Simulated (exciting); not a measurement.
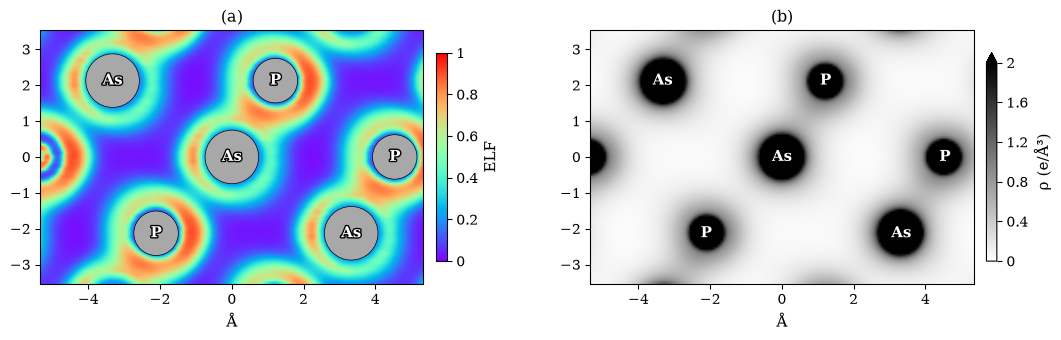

AsP. (a) electron localisation function; (b) electron density on the (110) plane of the conventional cell. Grey discs cover the atomic cores in the ELF map.

Space group R3m; a structure from a database of computed crystals, not necessarily the ambient phase.

Method: exciting Kohn-Sham DFT of a periodic cell, B86bPBE, all-electron LAPW+lo, shipped species files in exciting.

The calculation treats all electrons.

> Read the bonding off the picture.

Atoms in the plane: As and P.
As–P (2.45 Å): ρ is about 0.54 e/Å³ halfway; the ELF peaks at about 0.85 between the atoms: a covalent bond.
Between the atoms the lowest density in this plane is 0.03 e/Å³.
The ELF also peaks beside As and P, away from the bonds: lone-pair regions.

The exciting run behind this (2 atoms in its input) took 8 min of wall time on one thread of Arm Neoverse N1. The host was shared with other jobs, which can slow a run.
